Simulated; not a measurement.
# ZrO2 (Pca2_1): V_O (site 2), q = +1, part 2 of 2

One charge state (+1) of a vacancy in ZrO2 (Pca2_1), run in a cell of 96 host atoms with 1 O taken out.

Plane-wave PAW DFT, PBEsol; relaxation and single points of a defect supercell at fixed charge in a uniform background.

So far: Starting point; Geometry, PBEsol.

### Step 3. Levels and charges at this geometry

Level of this step: plane-wave PAW DFT, PBEsol; single point of a charged defect supercell on the structure relaxed with PBEsol; PAW set soft_1.

The relaxed structure is kept and the sampling changed to a 2×2×2 shifted mesh. This run also reports how far each state near the gap is spread, and the spin density at the nuclei.

The sampling is now a 2×2×2 shifted mesh.

The input, qp1_M1.point/input.yaml:

```yaml
crystal:
  checkpoint: "../qp1_M1.relax.run"
  host: checkpoint
total_charge: 1
basis:
  ecutwfc: 420
  xc_grid: 2
hamiltonian:
  xc: pbesol
  pseudopotentials: { kind: paw, paw: { folder: soft_1 }, xc_functional: pbe }
kpoints:
  mp_grid: { grid: [2, 2, 2], shift: [0.5, 0.5, 0.5] }
magnetization:
  spin_polarized: true
  initial_magnetization: 1
  spin_locking: { lock_magnetization: hard }
scf:
  occupations: { method: fermi_dirac, width: 0.01 }
  max_iter: 60
output:
  forces: true
  eigenvalues: true
  charged_corrections:
    epsilon: [5.41, 5.73, 5.43]
    static_epsilon: [22.67, 29.02, 27.41]
    defect_position: [0.268601, 0.730942, 0.500039]
  eigenstates: { localisation: true }
  populations: true
  efg: {}
  band_densities: [{ bands: [v1, v1] }, { bands: [c1, c1] }]
  write_density: true
  write_potential: true
  volumetric_format: npy
checkpoint:
  read: "../qp1_M1.relax.run"
  write: "../qp1_M1.point.run"
  compress: false
  write_wavefunctions: false
  write_every: 100000
```

Started as:

```sh
> dft run input.yaml --threads 8 --pin off --max-ram 15073MiB --backend cpu --events-out ev --progress --plain --runs-dir out
```

Numbers of over 12 decimals in the logs are rounded to 6 here.

What it wrote:

```text
[...]
crystal.checkpoint: the structure is that of <dir>, a `relax` run, at its step 7: its result, under pbesol at a charge of 1 e; 95 atoms read, 0 with a starting moment; crystal.structure_sha256 for this input is
Zr: output.efg is read without spin–orbit coupling, which moves field gradients at and beside such atoms by some per cent and up to a factor of two; PAW files take it under magnetization.noncollinear and magnetization.spin_orbit
[...]
Crystal: 95 atoms, lattice volume = 1076.888 Å³
Basis set: ecut = 420 eV, 21045 PW (Γ), exchange–correlation on 144×160×144 points (8 copies of the dense FFT grid, shifted against one another)
Bands: 476, of which v1, the nominal top of the filled ones, is band 381 counted from 1 (380 counted from 0)
Symmetry: 1 space group operations
[...]
k-points: 4 of 8 (time reversal used)
[...]
Starting moments: Σ|m| = 1 μB on 95 of 95 sites; this step starts from the density that it was given
[...]
SCF iter   6: F=-167633.551160 eV  HF=-167633.551160 eV  |F-HF|=3.41e-9  |Δ(HF+E_count)|=   5.94e-9  Δρ=6.04e-7 (↑6.04e-7 ↓5.82e-7)  dr2=1.14e-8  dr2_m=4.12e-10  M=1.000 μB ∫|m|=1.032 μB  ethr=1.22e-11  ⟨swp⟩=7.0  Hψ=18980  notcnv=0
SCF 1 converged in 6 iterations: F = -167633.551160 eV  dr2 = 1.14e-8
[...]
SCF converged after 6 iterations
Stability checked in part: among states of this total moment the steps that led to this state did not find it unstable. No probe was made; neither looks for a lower state of another moment (fixed_total_moment; see scf.lower_state_search)
Magnetization: 1.0000 μB (381.0000 up, 380.0000 down)
Absolute magnetization: 1.0363 μB (∫|ρ↑−ρ↓|, with the PAW one-centre terms)
[...]
Per-site moments (μB) at R_I (Å): [(0.030255, 0.822235), (9.995328462228987e-5, 0.835877), (0.000379285, 0.839938), [... 92 left out ...]
Free energy (F): -167633.551160 eV
[...]
Internal energy: -167633.551160 eV  (E = F + TS)
E sigma→0 (E₀):  -167633.551160 eV
Fermi energy:    13.692411 (↑ 14.049181, ↓ 12.529939) eV
[...]
--- Forces (eV/Å), atoms counted from 1 ---
  atom   1  Zr    -0.00413826     0.00313092     0.01575649
  atom   2  Zr     0.00167229     0.00506561    -0.00666988
  [... 1 atom left out ...]
  atom   4  Zr    -0.00944445     0.00983736    -0.00811310
  [... 4 atoms left out ...]
  atom   9  O     -0.00109815    -0.01186588    -0.01188936
  [... 19 atoms left out ...]
  atom  29  Zr    -0.00748452     0.00171446    -0.00550532
  [... 2 atoms left out ...]
  atom  32  Zr     0.00957030     0.00537216    -0.00826600
  atom  33  O      0.00527437    -0.00979322    -0.01040809
  [... 7 atoms left out ...]
  atom  41  O     -0.01222984    -0.00541654     0.00904618
  atom  42  O      0.01084734    -0.00546053     0.00925569
  atom  43  O     -0.01558811     0.01241611     0.00201499
  [... 46 atoms left out ...]
  atom  90  O      0.01205008     0.00328886    -0.00150548
  [... 5 atoms left out ...]
  max |Σ_I F_I| component: 1.01e-5 eV/Å
--- PAW observables at the nuclei: V_zz in 10²¹ V/m², potentials from the cell's mean, atoms counted from 1 ---
  atom   1  Zr V_zz =    -7.080314   η = 0.5256   by run symmetry: allowed
            electrostatic potential = -5926.497764 V   contact ρ = 507902.237675 e/Å³   contact ρ_s (e/Å³): all electrons -0.018162, valence +0.041112
  [... 4 lines on atoms farther from the defect left out ...]
  atom   4  Zr V_zz =   +11.613861   η = 0.2276   by run symmetry: allowed
[...]
atom   9  O  V_zz =    +1.848038   η = 0.9716   by run symmetry: allowed
[...]
atom  29  Zr V_zz =    +9.198331   η = 0.4685   by run symmetry: allowed
[...]
atom  32  Zr V_zz =   +12.624342   η = 0.3832   by run symmetry: allowed
[...]
atom  33  O  V_zz =    -1.749261   η = 0.2491   by run symmetry: allowed
[...]
atom  41  O  V_zz =    -3.213719   η = 0.1717   by run symmetry: allowed
[...]
atom  42  O  V_zz =    +1.770872   η = 0.3158   by run symmetry: allowed
[...]
atom  43  O  V_zz =    +2.267636   η = 0.3654   by run symmetry: allowed
[...]
atom  90  O  V_zz =    +2.191621   η = 0.4229   by run symmetry: allowed
[...]
F Makov-Payne    = n/a  (the rows are of the electrons' constant alone; dft place-levels tells what screens the charge)
[...]
--- Band table (eV; the first three rows and the last of 8) ---
[...]
[... further k-points left out ...]
--- Löwdin populations: 95 sites ---
  site symbol       q [e]    m [muB]
     0     Zr     10.6487     0.1432
     1     Zr     10.5657     0.0005
  [... 1 atom left out ...]
     3     Zr     10.6609     0.2004
  [... 4 atoms left out ...]
     8      O      6.6731     0.0024
  [... 19 atoms left out ...]
    28     Zr     10.6378     0.1152
  [... 2 atoms left out ...]
    31     Zr     10.6832     0.2953
    32      O      6.6813     0.0083
  [... 7 atoms left out ...]
    40      O      6.6625     0.0112
    41      O      6.6631     0.0039
    42      O      6.6695     0.0009
  [... 46 atoms left out ...]
    89      O      6.6680     0.0050
  [... 5 atoms left out ...]
  spilling = 0.004198 (of n_electrons = 761.000000)
--- Band densities, each state counted as filled ---
  window                                       electrons  max residual (eV)  cut levels
  bands: [v1, v1]                    1.000000 + 1.000000             1.8e-4           0
  bands: [c1, c1]                    1.000000 + 1.000000             1.7e-4           0
```

It took 3.5 min on 8 threads of Arm Neoverse V2, shared host; peak memory 9.4 GiB.

Under PBEsol at a 2×2×2 shifted mesh the largest force component on this structure is 0.02 eV/Å.

From eigenstates.tsv, first k-point; energies on the run's zero. The participation number counts the atoms that a state is spread over, of 95; bands count from 0.

| spin | band | energy (eV) | occupation | participation | largest share on | share |
| --- | --- | --- | --- | --- | --- | --- |
| down | 374 | 10.724 | 1.00 | 21.7 | O38 | 0.10 |
| down | 375 | 10.737 | 1.00 | 31.6 | O45 | 0.09 |
| down | 376 | 10.781 | 1.00 | 25.0 | O83 | 0.09 |
| down | 377 | 10.803 | 1.00 | 32.3 | O58 | 0.06 |
| down | 378 | 10.909 | 1.00 | 32.4 | O17 | 0.06 |
| down | 379 | 10.930 | 1.00 | 38.6 | O68 | 0.05 |
| down | 380 | 14.133 | 0.00 | 10.8 | Zr32 | 0.20 |
| down | 381 | 14.944 | 0.00 | 44.7 | Zr77 | 0.06 |
| down | 382 | 14.982 | 0.00 | 53.6 | Zr5 | 0.05 |
| down | 383 | 15.025 | 0.00 | 48.6 | Zr32 | 0.05 |
| down | 384 | 15.077 | 0.00 | 50.6 | Zr8 | 0.05 |
| up | 375 | 10.732 | 1.00 | 32.3 | O45 | 0.09 |
| up | 376 | 10.779 | 1.00 | 25.4 | O83 | 0.09 |
| up | 377 | 10.800 | 1.00 | 32.8 | O58 | 0.06 |
| up | 378 | 10.905 | 1.00 | 32.1 | O17 | 0.06 |
| up | 379 | 10.927 | 1.00 | 38.2 | O68 | 0.05 |
| up | 380 | 13.257 | 1.00 | 10.5 | Zr32 | 0.21 |
| up | 381 | 14.864 | 0.00 | 26.6 | Zr32 | 0.11 |
| up | 382 | 14.961 | 0.00 | 56.9 | Zr5 | 0.03 |
| up | 383 | 14.998 | 0.00 | 51.8 | Zr4 | 0.04 |
| up | 384 | 15.059 | 0.00 | 49.8 | Zr8 | 0.05 |
| up | 385 | 15.091 | 0.00 | 53.2 | Zr30 | 0.04 |

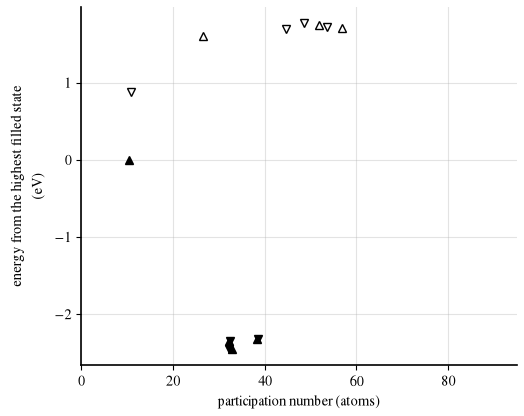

States next to the filling edge at the first k-point: energy against spread. Filled marks are occupied, open marks empty; triangles up and down are the spins.

Under PBEsol at the first k-point of a 2×2×2 shifted mesh, the highest filled state is spin up, spread over 10 of 95 atoms, and the lowest empty one, 0.88 eV above it, is spin down, spread over 11 of 95 atoms.

Valence electrons by atom (Löwdin), nearest atoms first, with the excess over far atoms of the same element, which can also hold differences between inequivalent host sites (the log counts sites from 0):

| atom | distance from the centre (Å) | electrons | excess |
| --- | --- | --- | --- |
| Zr4 | 2.20 | 10.661 | 0.095 |
| Zr32 | 2.24 | 10.683 | 0.118 |
| Zr1 | 2.32 | 10.649 | 0.083 |
| Zr29 | 2.38 | 10.638 | 0.072 |
| O9 | 2.41 | 6.673 | 0.016 |
| O33 | 2.44 | 6.681 | 0.025 |
| O41 | 2.45 | 6.662 | 0.006 |
| O43 | 2.54 | 6.669 | 0.013 |

The largest moments in the atoms' spheres: Zr32 0.07, Zr4 0.04, Zr1 0.03, Zr29 0.02, O41 0.02, O33 0.01 μB.

Isotropic hyperfine couplings from the contact spin densities (Fermi contact term with core polarisation, no dipolar part), the largest:

| atom | isotope | distance from the centre (Å) | contact spin density (e/Å³) | A (MHz) |
| --- | --- | --- | --- | --- |
| Zr32 | 91Zr | 2.24 | 0.724 | -44.7 |
| Zr4 | 91Zr | 2.20 | 0.700 | -43.3 |
| Zr77 | 91Zr | 4.51 | 0.149 | -9.2 |
| Zr29 | 91Zr | 2.38 | 0.140 | -8.7 |
| O60 | 17O | 4.21 | 0.0734 | -6.6 |
| O61 | 17O | 4.26 | 0.0687 | -6.2 |
| O33 | 17O | 2.44 | 0.0590 | -5.3 |
| O41 | 17O | 2.45 | 0.0574 | -5.2 |
| O90 | 17O | 2.62 | 0.0484 | -4.3 |
| Zr25 | 91Zr | 4.20 | 0.0702 | -4.3 |

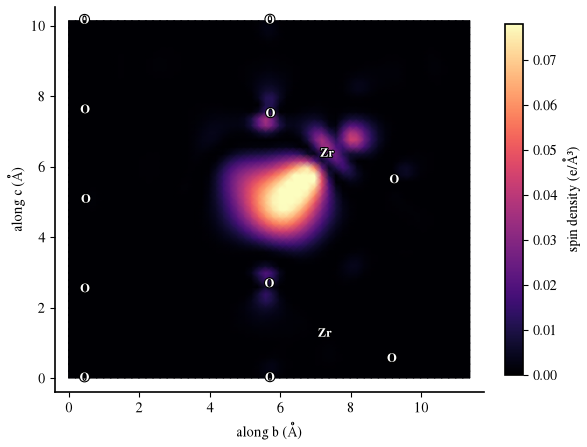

Spin density in the bc plane at fractional x = 0.269, through the centre, with atoms of Zr and O within 0.45 Å of it.

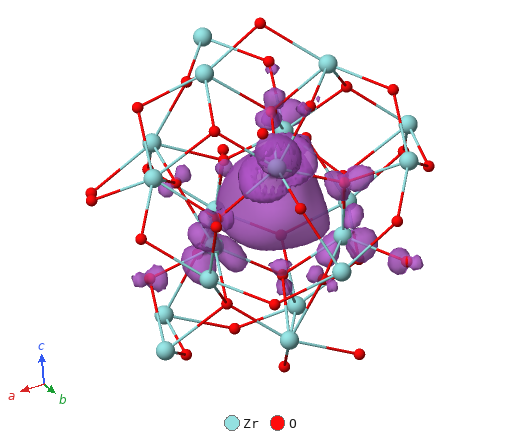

Surface of spin density = 0.01 e/Å³, which holds about 70 % of the integral of its size. Atoms within 5.5 Å of the centre are drawn. Bonds to atoms that aren't drawn are left out.

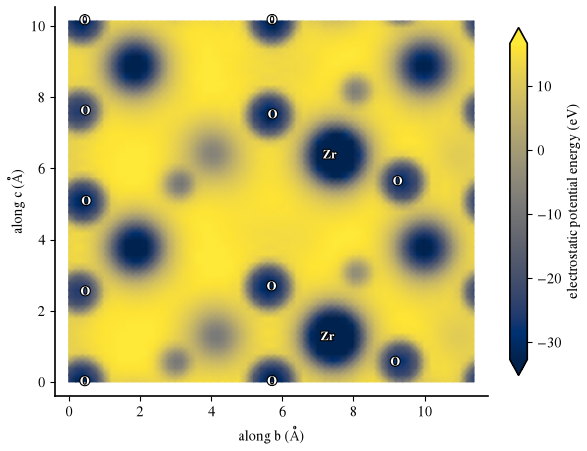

Electrostatic potential energy in the bc plane at fractional x = 0.269, through the centre, with atoms of Zr and O within 0.45 Å of it. With pseudopotentials it is smooth inside the atoms' cores, unlike the true potential.

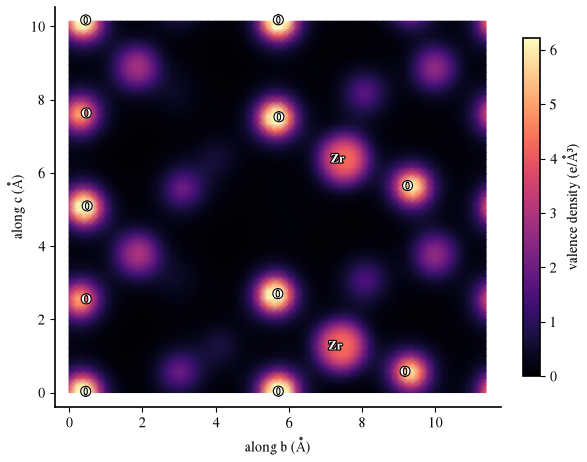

Valence density in the bc plane at fractional x = 0.269, through the centre, with atoms of Zr and O within 0.45 Å of it. It is the smooth field of the valence electrons, not physical close to the nuclei.

From the caveats of place-levels on the PBEsol run of this state at a 2×2×2 shifted mesh, each cut to its opening words:

- charge +1 (1 μB): its displacements don't fall off away from the defect: farther atoms stand 0.014 Å off the host's places

### Step 4. What came out

```
charge                                                                 : +1
total moment                                                           : 1.00 μB, locked in the input
energy gained in the first finished relaxation of this state as set up : 2.66 eV, from the randomly displaced start
largest displacement from the ideal sites                              : 0.14 Å
atoms nearest to the centre                                            : Zr 2.20, Zr 2.24, Zr 2.32, Zr 2.38, O 2.41, O 2.44, O 2.45 Å
correction by place-levels, image charge and alignment (PBEsol)        : -0.01 eV
highest filled state at the first k-point                              : spin up, spread over 10 of 95 atoms
lowest empty state at the first k-point                                : 0.88 eV above it, spin down, spread over 11 of 95 atoms
largest contact hyperfine coupling                                     : -45 MHz (91Zr, Zr32)
```

In words: At charge +1 the cell relaxes by 2.66 eV from its start (a figure that depends in part on that start) in its first finished relaxation; after the last one (PBEsol) atoms stand up to 0.14 Å from the ideal sites; at the first k-point the highest filled state is spread over 10 of 95 atoms and the lowest empty one lies 0.88 eV above it. place-levels (PBEsol) holds charge +1 at 1 μB, and puts (+2/+1) at 2.51 eV and (+1/0) at 2.60 eV above the valence top, with a gap of 3.86 eV. The energy fell by 2.661 eV from the randomly displaced start; against the sites as typed, Zr29 ends farthest off, by 0.14 Å, once the mean shift is taken out. Against a neutral run at the same places, place-levels reads the difference in charge as narrow (1.53 Å where it is widest against the cell, wide from 1.75 Å); the carrier so read can be that of either run. What this leaves open: PBEsol makes the gap too small and tends to spread out bound carriers.

[Logs are printed without paths, hosts, clocks, repeated set-up lines and the standing remarks that a program may print on its own settings, such as how far it seeks lower states.]

[Hosts, paths, dates, database ids (printed as entryN), source tags and the programs' standing remarks are cut or masked in the printed files.]

[A defect's name tells the site on which it was built; relaxed atoms can leave that site.]

[For some hosts the program warned that the k-mesh of the response run may be too coarse for force constants and the static dielectric constant; such warnings are not shown here.]
